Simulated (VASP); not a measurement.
# Counting the atoms in a cell of AlNi₃

AlNi₃ (space group Pm3̄m, No. 221), with a = 3.517 Å. This is the relaxed structure, by PBEsol in VASP.

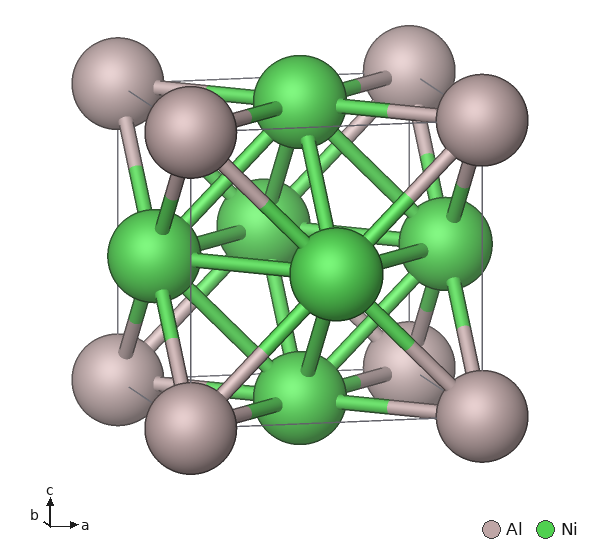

The picture shows more atoms than one cell owns: a corner is shared by eight cells, an edge by four and a face by two. That gives:

| element | place | drawn | share of each | atoms |
| --- | --- | --- | --- | --- |
| Al | at a corner | 8 | 1/8 | 1 |
| Ni | on a face | 6 | 1/2 | 3 |

So the cell holds 1 Al and 3 Ni, which is one formula unit of AlNi₃.

Its volume is 43.51 Å³ and the atoms in it weigh 203.06 u, so the density is 203.06 × 1.6605 / 43.51 = 7.75 g/cm³.

Run time: 11 s on 8 MPI ranks of Intel Xeon 6975P-C (Granite Rapids), shared host (VASP, cell relaxation, PBEsol, spin-polarised, AlNi3, 4 atoms, k-mesh 6×6×6, cutoff 400 eV).
